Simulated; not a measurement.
# The complex Te_H-Si_Al in AlH3 (R-3c) at charge −1

One charge state (−1) of a complex in AlH3 (R-3c), run in a cell of 64 host atoms with 1 H and 1 Al taken out and 1 Te and 1 Si put in.

Method: plane-wave PAW DFT, PBEsol; relaxation and single points of a defect supercell at fixed charge in a uniform background.

**1. The starting structure**

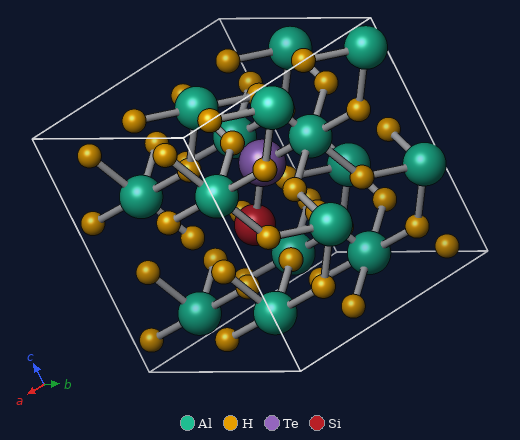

The starting structure, seen slightly off an axis (aluminium teal, hydrogen orange, tellurium purple, silicon red). Bonds to atoms that aren't drawn are left out.

The cell holds 64 atoms: 15 Al, 47 H, 1 Te and 1 Si. Cell: a = 9.317 Å, b = 9.317 Å, c = 9.317 Å, α = 55.6°, β = 55.6°, γ = 55.6°. It derives from AlH3 (space group R-3c). Nearest the centre at fractional (0.438, 0.529, 0.596): Si58 at 0.85 Å, Te28 at 0.88 Å, H23 at 1.89 Å, H56 at 1.90 Å, H13 at 1.94 Å, H43 at 1.95 Å, Al25 at 2.41 Å, H38 at 2.57 Å. The cell carries charge −1.

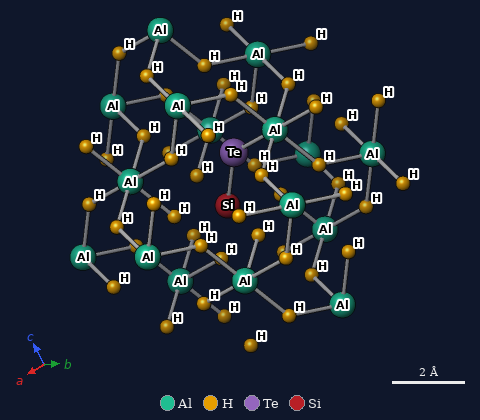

The atoms within 5 Å of the centre. Bonds to atoms that aren't drawn are left out.

The host's dielectric constants go in as inputs: (4.97, 4.97, 5.17) for the electrons alone, (11.61, 11.61, 14.44) with the ions, computed on the host (DFPT, PBEsol).

The cell's shortest repeat is 8.7 Å.

Spin is on, and the cell's moment is fixed at 1 μB.

**2. Relaxation, PBEsol**

Each atom starts 0.08 Å or so off its site in a random direction. Forces are taken at one point at (¼, ¼, ¼). The cell holds 1 electron more than the neutral one, with a uniform background that keeps it neutral on the whole. The electron count is odd, so at least one spin is unpaired; this run locks the moment at 1 μB.

File qm1_M1.relax/input.yaml:

```yaml
crystal:
  lattice:
    - [4.3454533, 2.50884867, 7.85045453]
    - [-4.3454533, 2.50884867, 7.85045453]
    - [0.0, -5.01769723, 7.85045456]
  atoms:
    - { symbol: Al, position: [0.25, 0.25, 0.25] }
    - { symbol: Al, position: [0.0, 0.0, 0.0] }
    - { symbol: H, position: [0.20120597, 0.375, 0.04879403] }
    - { symbol: H, position: [0.375, 0.04879403, 0.20120597] }
    - { symbol: H, position: [0.45120597, 0.29879403, 0.125] }
    - { symbol: H, position: [0.125, 0.45120597, 0.29879403] }
    - { symbol: H, position: [0.29879403, 0.125, 0.45120597] }
    - { symbol: H, position: [0.04879403, 0.20120597, 0.375] }
    - { symbol: Al, position: [0.25, 0.25, 0.75] }
    - { symbol: Al, position: [0.0, 0.0, 0.5] }
    - { symbol: H, position: [0.20120597, 0.375, 0.54879403] }
    - { symbol: H, position: [0.375, 0.04879403, 0.70120597] }
    - { symbol: H, position: [0.45120597, 0.29879403, 0.625] }
    - { symbol: H, position: [0.125, 0.45120597, 0.79879403] }
    - { symbol: H, position: [0.29879403, 0.125, 0.95120597] }
    - { symbol: H, position: [0.04879403, 0.20120597, 0.875] }
    - { symbol: Al, position: [0.25, 0.75, 0.25] }
    - { symbol: Al, position: [0.0, 0.5, 0.0] }
    - { symbol: H, position: [0.20120597, 0.875, 0.04879403] }
    - { symbol: H, position: [0.375, 0.54879403, 0.20120597] }
    - { symbol: H, position: [0.45120597, 0.79879403, 0.125] }
    - { symbol: H, position: [0.125, 0.95120597, 0.29879403] }
    - { symbol: H, position: [0.29879403, 0.625, 0.45120597] }
    - { symbol: H, position: [0.04879403, 0.70120597, 0.375] }
    - { symbol: Al, position: [0.25, 0.75, 0.75] }
    - { symbol: Al, position: [0.0, 0.5, 0.5] }
    - { symbol: H, position: [0.20120597, 0.875, 0.54879403] }
    - { symbol: Te, position: [0.375, 0.54879403, 0.70120597] }
    - { symbol: H, position: [0.45120597, 0.79879403, 0.625] }
    - { symbol: H, position: [0.125, 0.95120597, 0.79879403] }
    - { symbol: H, position: [0.29879403, 0.625, 0.95120597] }
    - { symbol: H, position: [0.04879403, 0.70120597, 0.875] }
    - { symbol: Al, position: [0.75, 0.25, 0.25] }
    - { symbol: Al, position: [0.5, 0.0, 0.0] }
    - { symbol: H, position: [0.70120597, 0.375, 0.04879403] }
    - { symbol: H, position: [0.875, 0.04879403, 0.20120597] }
    - { symbol: H, position: [0.95120597, 0.29879403, 0.125] }
    - { symbol: H, position: [0.625, 0.45120597, 0.29879403] }
    - { symbol: H, position: [0.79879403, 0.125, 0.45120597] }
    - { symbol: H, position: [0.54879403, 0.20120597, 0.375] }
    - { symbol: Al, position: [0.75, 0.25, 0.75] }
    - { symbol: Al, position: [0.5, 0.0, 0.5] }
    - { symbol: H, position: [0.70120597, 0.375, 0.54879403] }
    - { symbol: H, position: [0.875, 0.04879403, 0.70120597] }
    - { symbol: H, position: [0.95120597, 0.29879403, 0.625] }
    - { symbol: H, position: [0.625, 0.45120597, 0.79879403] }
    - { symbol: H, position: [0.79879403, 0.125, 0.95120597] }
    - { symbol: H, position: [0.54879403, 0.20120597, 0.875] }
    - { symbol: Al, position: [0.75, 0.75, 0.25] }
    - { symbol: Al, position: [0.5, 0.5, 0.0] }
    - { symbol: H, position: [0.70120597, 0.875, 0.04879403] }
    - { symbol: H, position: [0.875, 0.54879403, 0.20120597] }
    - { symbol: H, position: [0.95120597, 0.79879403, 0.125] }
    - { symbol: H, position: [0.625, 0.95120597, 0.29879403] }
    - { symbol: H, position: [0.79879403, 0.625, 0.45120597] }
    - { symbol: H, position: [0.54879403, 0.70120597, 0.375] }
    - { symbol: Al, position: [0.75, 0.75, 0.75] }
    - { symbol: Si, position: [0.5, 0.5, 0.5] }
    - { symbol: H, position: [0.70120597, 0.875, 0.54879403] }
    - { symbol: H, position: [0.875, 0.54879403, 0.70120597] }
    - { symbol: H, position: [0.95120597, 0.79879403, 0.625] }
    - { symbol: H, position: [0.625, 0.95120597, 0.79879403] }
    - { symbol: H, position: [0.79879403, 0.625, 0.95120597] }
    - { symbol: H, position: [0.54879403, 0.70120597, 0.875] }
  host:
    repeats: [2, 2, 2]
    atoms:
      - { symbol: Al, position: [0.5, 0.5, 0.5] }
      - { symbol: Al, position: [0.0, 0.0, 0.0] }
      # ... 6 more atoms of the perfect host
total_charge: -1
basis:
  ecutwfc: 420
  xc_grid: 2
hamiltonian:
  xc: pbesol
kpoints:
  mp_grid: { grid: [1, 1, 1], shift: [0.25, 0.25, 0.25] }
magnetization:
  spin_polarized: true
  initial_magnetization: 1
  spin_locking: { lock_magnetization: hard }
scf:
  occupations: { method: fixed }
  max_iter: 80
output:
  forces: true
  charged_corrections:
    epsilon: [4.97, 4.97, 5.17]
    static_epsilon: [11.61, 11.61, 14.44]
    defect_position: [0.4375, 0.529345, 0.595655]
relax:
  f_tol: 0.02
  max_steps: 80
  random_displacement: { amplitude: 0.08, seed: 2871 }
checkpoint:
  write: "../qm1_M1.relax.run"
  compress: false
  write_wavefunctions: true
  write_every: 100000
```

Command:

```bash
$ dft run input.yaml --threads 2 --pin off --max-ram 3768MiB --backend cpu --events-out ev --progress --plain --runs-dir out
```

Numbers of over 12 decimals in the logs are rounded to 6 here.

The log of the run:

```text
[... repeated set-up lines and file paths are left out, and long positions are rounded to six places ...]
Engine: dft, aarch64-unknown-linux-gnu
Pseudopotentials: kind: paw
Pseudopotential: Al, paw, valence charge 3, recommended cutoff 420 eV (normal), Al.paw
Pseudopotential: H, paw, valence charge 1, recommended cutoff 420 eV (normal), H.paw
Pseudopotential: Te, paw, valence charge 16, recommended cutoff 420 eV (normal), Te.paw
Pseudopotential: Si, paw, valence charge 4, recommended cutoff 420 eV (normal), Si.paw
Functional definition: PBEsol
  exchange = pbesol_x
  correlation = pbesol_c
Crystal: 64 atoms, lattice volume = 513.518 Å³
Basis set: ecut = 420 eV, 10017 PW (Γ), exchange–correlation on 128×128×128 points (8 copies of the dense FFT grid, shifted against one another)
Bands: 121, of which v1, the nominal top of the filled ones, is band 57 counted from 1 (56 counted from 0)
Symmetry: 1 space group operations
k-points: 1
Non-local potential: Al, projectors of the file, l = 0: 2, l = 1: 2, l = 2: 1
Non-local potential: H, projectors of the file, l = 0: 2, l = 1: 1
Non-local potential: Te, projectors of the file, l = 0: 2, l = 1: 2, l = 2: 2, l = 3: 2
Non-local potential: Si, projectors of the file, l = 0: 2, l = 1: 2, l = 2: 2
PAW form: soft (Blöchl's): semilocal exchange-correlation on the pseudo side does not see the compensation charge
PAW frozen core: Al, regenerated for the run's functional, and the local potential with it (the file was generated under x = pbe(κ = 0.804, μ = 0.219515), c = pbe(β = 0.066725))
PAW frozen core: Te, regenerated for the run's functional, and the local potential with it (the file was generated under x = pbe(κ = 0.804, μ = 0.219515), c = pbe(β = 0.066725))
PAW frozen core: Si, regenerated for the run's functional, and the local potential with it (the file was generated under x = pbe(κ = 0.804, μ = 0.219515), c = pbe(β = 0.066725))
PAW one-centre angular grid: Al, 110 points (default); XC on 64 Gauss nodes
PAW one-centre angular grid: H, 110 points (default); XC on 64 Gauss nodes
PAW one-centre angular grid: Te, 590 points (default); XC on 64 Gauss nodes
PAW one-centre angular grid: Si, 110 points (default); XC on 64 Gauss nodes
Initial density: superposition of atomic densities (chi_scale 0.1, normalization cell, long waves kept (reshape's long-wave potential 0.12 eV rms))
Starting moments: Σ|m| = 1 μB on 64 of 64 sites
Initial wavefunctions: pseudopotential atomic-orbital guess
Functional: x = pbesol(κ = 0.804, μ = 0.123457), c = pbesol(β = 0.046)
SCF iter   1: F=—  HF=-16110.666284 eV  |F-HF|=—  |Δ(HF+E_count)|=         —  Δρ=4.51e-2 (↑4.36e-2 ↓4.51e-2)  dr2=3.82e1  dr2_m=9.51e-3  M=1.000 μB ∫|m|=1.002 μB  β_m=0.30  ethr=3.10e-3  ⟨swp⟩=4.0  Hψ=826  notcnv=0  defer=117
preconditioner: auto → Resta (q_TF=auto, 2.120 Å⁻¹)  ε∞=3.0  [insulator: Δε(μ)=0.469 eV  Ē_g=11.879 eV  n_scr=70 (ndim 8)  ℏωp=16.6 eV  f_vac=0.000  ε∞_Penn≈3.0]
spin=Collinear: Resta preconditioning applied to the charge; magnetization (m = ρ↑ − ρ↓) channel mixes plain (no charge-response kernel on spin).
SCF iter   2: F=—  HF=-16103.661131 eV  |F-HF|=—  |Δ(HF+E_count)|=    7.01e0  Δρ=3.09e-2 (↑2.97e-2 ↓3.09e-2)  dr2=1.57e1  dr2_m=1.00e-2  M=1.000 μB ∫|m|=1.004 μB  β_m=0.58  ethr=3.10e-3  ⟨swp⟩=2.0  Hψ=377  notcnv=0  defer=123
SCF iter   3: F=—  HF=-16098.273492 eV  |F-HF|=—  |Δ(HF+E_count)|=    5.39e0  Δρ=4.07e-3 (↑3.85e-3 ↓4.07e-3)  dr2=3.89e-1  dr2_m=5.46e-4  M=1.000 μB ∫|m|=1.040 μB  β_m=0.60  ethr=3.10e-3  ⟨swp⟩=2.0  Hψ=379  notcnv=0  defer=121
SCF iter   4: F=—  HF=-16098.210016 eV  |F-HF|=—  |Δ(HF+E_count)|=   6.35e-2  Δρ=1.38e-3 (↑1.38e-3 ↓1.30e-3)  dr2=2.19e-2  dr2_m=2.01e-4  M=1.000 μB ∫|m|=1.058 μB  β_m=0.78  ethr=3.44e-4  ⟨swp⟩=3.0  Hψ=375  notcnv=0  defer=125
SCF iter   5: F=—  HF=-16098.220742 eV  |F-HF|=—  |Δ(HF+E_count)|=   1.07e-2  Δρ=2.64e-4 (↑2.64e-4 ↓2.58e-4)  dr2=2.75e-3  dr2_m=7.57e-6  M=1.000 μB ∫|m|=1.067 μB  β_m=0.74  ethr=1.94e-5  ⟨swp⟩=4.0  Hψ=242  notcnv=0  defer=125
SCF iter   6: F=—  HF=-16098.220990 eV  |F-HF|=—  |Δ(HF+E_count)|=   2.48e-4  Δρ=7.01e-5 (↑6.91e-5 ↓7.01e-5)  dr2=1.37e-4  dr2_m=1.11e-6  M=1.000 μB ∫|m|=1.069 μB  β_m=0.82  ethr=2.44e-6  ⟨swp⟩=2.0  Hψ=239  notcnv=0  defer=125
SCF iter   7: F=—  HF=-16098.221076 eV  |F-HF|=—  |Δ(HF+E_count)|=   8.58e-5  Δρ=2.07e-5 (↑2.07e-5 ↓2.07e-5)  dr2=1.11e-5  dr2_m=4.18e-8  M=1.000 μB ∫|m|=1.070 μB  β_m=0.87  ethr=1.22e-7  ⟨swp⟩=2.0  Hψ=295  notcnv=0  defer=125
SCF iter   8: F=-16098.221082 eV  HF=-16098.221083 eV  |F-HF|=4.19e-7  |Δ(HF+E_count)|=   6.72e-6  Δρ=5.02e-6 (↑5.02e-6 ↓5.00e-6)  dr2=7.64e-7  dr2_m=8.65e-10  M=1.000 μB ∫|m|=1.070 μB  ethr=8.85e-9  ⟨swp⟩=4.0  Hψ=577  notcnv=0
SCF 1 converged in 8 iterations: F = -16098.221082 eV  dr2 = 7.64e-7
  greatest PAW one-centre occupation: 1.005 electrons in one spin orbital (limit 2), on the Te atom at site 27 (counted from 0), in its partial waves of l = 2
relax step   1: F+E_penalty+E_count = -16098.22108214 eV  Δ(F+E_penalty+E_count) = +0.000e0 eV  max|allowed force component| = 2.675e1 eV/Å  Δτ_max = 0.0000 Å  (8 SCF iters, dr2 threshold 1.00e-5 eV, accepted)
[... the SCF cycles and remarks between the steps are left out from here to the last step ...]
relax step   2: F+E_penalty+E_count = -16109.15333772 eV  Δ(F+E_penalty+E_count) = -1.093e1 eV  max|allowed force component| = 9.406e0 eV/Å  Δτ_max = 0.1950 Å  (6 SCF iters, dr2 threshold 1.00e-4 eV, accepted)
relax step   3: F+E_penalty+E_count = -16113.01182683 eV  Δ(F+E_penalty+E_count) = -3.858e0 eV  max|allowed force component| = 3.450e0 eV/Å  Δτ_max = 0.1948 Å  (6 SCF iters, dr2 threshold 1.00e-4 eV, accepted)
relax step   4: F+E_penalty+E_count = -16115.32618560 eV  Δ(F+E_penalty+E_count) = -2.314e0 eV  max|allowed force component| = 1.565e0 eV/Å  Δτ_max = 0.1950 Å  (6 SCF iters, dr2 threshold 1.00e-4 eV, accepted)
relax step   5: F+E_penalty+E_count = -16116.26289540 eV  Δ(F+E_penalty+E_count) = -9.367e-1 eV  max|allowed force component| = 4.643e-1 eV/Å  Δτ_max = 0.1937 Å  (6 SCF iters, dr2 threshold 1.00e-4 eV, accepted)
relax step   6: F+E_penalty+E_count = -16116.65484253 eV  Δ(F+E_penalty+E_count) = -3.919e-1 eV  max|allowed force component| = 4.944e-1 eV/Å  Δτ_max = 0.2000 Å  (7 SCF iters, dr2 threshold 1.90e-5 eV, accepted)
relax step   7: F+E_penalty+E_count = -16116.72066448 eV  Δ(F+E_penalty+E_count) = -6.582e-2 eV  max|allowed force component| = 3.970e-1 eV/Å  Δτ_max = 0.1263 Å  (6 SCF iters, dr2 threshold 2.15e-5 eV, accepted)
[...]
relax step  13: F+E_penalty+E_count = -16117.55988917 eV  Δ(F+E_penalty+E_count) = -1.375e-1 eV  max|allowed force component| = 2.253e-1 eV/Å  Δτ_max = 0.2000 Å  (6 SCF iters, dr2 threshold 5.42e-5 eV, accepted)
relax step  14: F+E_penalty+E_count = -16117.58979577 eV  Δ(F+E_penalty+E_count) = -2.991e-2 eV  max|allowed force component| = 2.282e-1 eV/Å  Δτ_max = 0.0954 Å  (5 SCF iters, dr2 threshold 1.57e-5 eV, accepted)
relax step  15: F+E_penalty+E_count = -16117.58856524 eV  Δ(F+E_penalty+E_count) = +1.231e-3 eV  max|allowed force component| = 2.297e-1 eV/Å  Δτ_max = 0.1543 Å  (6 SCF iters, dr2 threshold 1.61e-5 eV, rejected (line search))
relax step  16: F+E_penalty+E_count = -16117.61298325 eV  Δ(F+E_penalty+E_count) = -2.319e-2 eV  max|allowed force component| = 7.069e-2 eV/Å  Δτ_max = 0.0772 Å  (7 SCF iters, accepted)
relax step  17: F+E_penalty+E_count = -16117.61414913 eV  Δ(F+E_penalty+E_count) = -1.166e-3 eV  max|allowed force component| = 6.205e-2 eV/Å  Δτ_max = 0.0521 Å  (6 SCF iters, dr2 threshold 4.79e-7 eV, accepted)
relax step  18: F+E_penalty+E_count = -16117.60582839 eV  Δ(F+E_penalty+E_count) = +8.321e-3 eV  max|allowed force component| = 2.017e-1 eV/Å  Δτ_max = 0.0383 Å  (7 SCF iters, rejected (line search))
relax step  19: F+E_penalty+E_count = -16117.61617735 eV  Δ(F+E_penalty+E_count) = -2.028e-3 eV  max|allowed force component| = 3.981e-2 eV/Å  Δτ_max = 0.0186 Å  (7 SCF iters, accepted)
relax step  20: F+E_penalty+E_count = -16117.61628117 eV  Δ(F+E_penalty+E_count) = -1.038e-4 eV  max|allowed force component| = 3.464e-2 eV/Å  Δτ_max = 0.0277 Å  (6 SCF iters, dr2 threshold 6.53e-7 eV, accepted)
relax step  21: F+E_penalty+E_count = -16117.61683996 eV  Δ(F+E_penalty+E_count) = -5.588e-4 eV  max|allowed force component| = 1.096e-2 eV/Å  Δτ_max = 0.0118 Å  (5 SCF iters, dr2 threshold 4.94e-7 eV, accepted)
iter 1 solved again at ethr=1.49e-11 eV; its pass at ethr=3.10e-3 eV (dr2=1.69e-8 eV) is discarded
SCF iter   1: F=—  HF=-16117.616840 eV  |F-HF|=—  |Δ(HF+E_count)|=         —  Δρ=1.06e-6 (↑1.06e-6 ↓1.02e-6)  dr2=1.68e-8  dr2_m=3.04e-10  M=1.000 μB ∫|m|=1.073 μB  β_m=0.30  ethr=1.49e-11  ⟨swp⟩=1.0  Hψ=588  notcnv=0  defer=116
iter 2 did not close the SCF: its close was put off for a magnetic moment that had not settled (scf_convergence_deferred on its scf_iter line)
SCF iter   2: F=-16117.616840 eV  HF=-16117.616840 eV  |F-HF|=3.53e-9  |Δ(HF+E_count)|=   2.68e-9  Δρ=7.88e-7 (↑7.88e-7 ↓7.63e-7)  dr2=8.84e-9  dr2_m=1.85e-10  M=1.000 μB ∫|m|=1.073 μB  β_m=0.65  ethr=1.49e-11  ⟨swp⟩=2.0  Hψ=363  notcnv=0
SCF iter   3: F=-16117.616840 eV  HF=-16117.616840 eV  |F-HF|=1.16e-10  |Δ(HF+E_count)|=   4.75e-9  Δρ=1.01e-7 (↑9.77e-8 ↓1.01e-7)  dr2=1.89e-10  dr2_m=6.48e-12  M=1.000 μB ∫|m|=1.073 μB  ethr=7.82e-12  ⟨swp⟩=1.0  Hψ=484  notcnv=0
SCF 22 converged in 3 iterations: F = -16117.616840 eV  dr2 = 1.89e-10
relax step  22: F+E_penalty+E_count = -16117.61683997 eV  Δ(F+E_penalty+E_count) = -3.405e-9 eV  max|allowed force component| = 1.094e-2 eV/Å  Δτ_max = 0.0000 Å  (3 SCF iters, accepted)
NSCF: frozen V_eff on 1 k-points
the band table was solved once a step of the walk had ended and its energy, with any forces and stress, was formed, with the checks that follow a solve (1670 applications of the Hamiltonian). They found nothing against the state; [...]
SCF converged after 3 iterations
Magnetization: 1.0000 μB (57.0000 up, 56.0000 down)
Absolute magnetization: 1.0739 μB (∫|ρ↑−ρ↓|, with the PAW one-centre terms)
Spin contamination: 0.0010 ħ² per cell (⟨S²⟩ above its minimum at these occupations)
Per-site moments (μB) at R_I (Å): [(0.016321, 0.714950), (0.00491231, 0.683554), (0.00414678, 0.720051), [... 61 left out ...]
Free energy (F): -16117.616840 eV
Harris-Foulkes:  -16117.616840 eV  (|F-HF|=1.16e-10)
Internal energy: -16117.616840 eV  (E = F + TS)
E sigma→0 (E₀):  -16117.616840 eV
Fermi energy:    5.121036 (↑ 5.121036, ↓ 3.241936) eV
--- Per-component energies (eV) ---
  E_band       = -416.448810
  E_kinetic    = 1263.578131
  E_local      = -2770.988288  (includes V_loc(G=0)·N_el)
  E_nonlocal   = -61.259989
  E_hartree    = 1390.905464
  E_xc         = -1208.090922
  E_vxc        = -1161.216510  (∫ρ·V_xc dr)
  E_paw        = -11929.485715  (= ΣΔE_a)
  E_vpaw       = -468.313486  (= ΣTr[D̂ρ^β])
  E_aug_tail   = -0.059731  (compensation charges beyond the density's cutoff)
  E_ewald      = -2802.909252
  E_core_change = 0.693461  (= ΣΔE_core)
  E_smearing   = -0.000000  (= −TS)
  E_closure    = 0.000000  (closes the sum)
  E_deformation_potential = -11.491127  (in the stress; not in F)
  Σ components = -16117.616840   (vs F -16117.616840, Δ=0.00e0)
--- Forces (eV/Å), atoms counted from 1 ---
  atom   1  Al    -0.00049320    -0.00278431     0.00088467
  atom   2  Al    -0.00184084    -0.00413645     0.00154811
  [... 10 atoms left out ...]
  atom  13  H     -0.00216345    -0.00100631     0.00001634
  atom  14  H     -0.00211263    -0.00241394     0.00000525
  [... 8 atoms left out ...]
  atom  23  H      0.00093256    -0.00107843     0.00023025
  [... 1 atom left out ...]
  atom  25  Al    -0.00114440     0.00096866     0.00201845
  [... 1 atom left out ...]
  atom  27  H     -0.00127549     0.00035249     0.00000673
  atom  28  Te     0.00866074     0.01094412     0.00477873
  [... 9 atoms left out ...]
  atom  38  H      0.00155278     0.00280602    -0.00131900
  [... 4 atoms left out ...]
  atom  43  H      0.00072431     0.00547605    -0.00026094
  [... 12 atoms left out ...]
  atom  56  H     -0.00116972     0.00085453    -0.00076772
  [... 1 atom left out ...]
  atom  58  Si     0.00547914     0.00235686     0.00194251
  [... 6 atoms left out ...]
  max |Σ_I F_I| component: 1.91e-6 eV/Å
--- Charged-cell corrections in eV (Makov–Payne, q = -1.000 e, ε = [11.610, 11.610, 14.440]) ---
  F (periodic)     = -16117.616840  (uncorrected; the corrections below are reported, never added to it)
  E_corr1          = +0.207983  (monopole, q²α_M/2ε̄L, of the cell on which ε is isotropic)
  F Makov-Payne    = -16117.408857  (F + E_corr1; no measured alignment; for a localised charge, not one spread in a band: unchecked)
  no potential alignment in this run, which stands beside a crystal: run the host's input off dft write-host-input, and read the two finished runs by dft place-levels (neither reads a slab, a wire or a sheet, whose cell leaves a vacuum)
--- Band table (eV) ---
  k-point 0 ↑: bands = ["-32.1683", "-32.1451", "-32.1398", "-32.1196", [... 113 left out ...] "13.8383", "13.9666", "14.0489", "14.2158"]
  k-point 0 ↓: bands = ["-32.1575", "-32.1390", "-32.1338", "-32.1183", [... 113 left out ...] "13.8964", "14.0240", "14.0983", "14.2674"]
--- Relaxed structure (22 steps of the walk, 20 accepted, 0 SCFs on fresh bases) ---
  F+E_penalty+E_count = -16117.61683997 eV   max|allowed force component| = 1.094e-2 eV/Å
  atoms:
    - { symbol: Al, position: [0.239765, 0.245963, 0.266676] }
    - { symbol: Al, position: [0.003515, -0.004580, 0.004837] }
    [... 10 atoms left out ...]
    - { symbol: H, position: [0.529806, 0.369286, 0.390144] }
    - { symbol: H, position: [0.076895, 0.436863, 0.837127] }
    [... 8 atoms left out ...]
    - { symbol: H, position: [0.332833, 0.656241, 0.405159] }
    [... 1 atom left out ...]
    - { symbol: Al, position: [0.241121, 0.749191, 0.761813] }
    [... 1 atom left out ...]
    - { symbol: H, position: [0.196882, 0.870037, 0.556140] }
    - { symbol: Te, position: [0.434807, 0.421295, 0.709051] }
    [... 9 atoms left out ...]
    - { symbol: H, position: [0.621885, 0.607687, 0.156623] }
    [... 4 atoms left out ...]
    - { symbol: H, position: [0.756013, 0.392800, 0.388888] }
    [... 12 atoms left out ...]
    - { symbol: H, position: [0.557704, 0.706799, 0.371628] }
    [... 1 atom left out ...]
    - { symbol: Si, position: [0.566576, 0.530430, 0.365555] }
    [... 6 atoms left out ...]
```

Run time: 3.4 min. Hardware: 2 threads of Arm Neoverse V1, shared host; peak memory 1 GiB.

[end of part 1 of 3]

[Logs are printed without paths, hosts, clocks, repeated set-up lines and the standing remarks that a program may print on its own settings, such as how far it seeks lower states.]

[Hosts, paths, dates, database ids (printed as entryN), source tags and the programs' standing remarks are cut or masked in the printed files.]

[A defect's name tells the site on which it was built; relaxed atoms can leave that site.]

[For some hosts the program warned that the k-mesh of the response run may be too coarse for force constants and the static dielectric constant; such warnings are not shown here.]
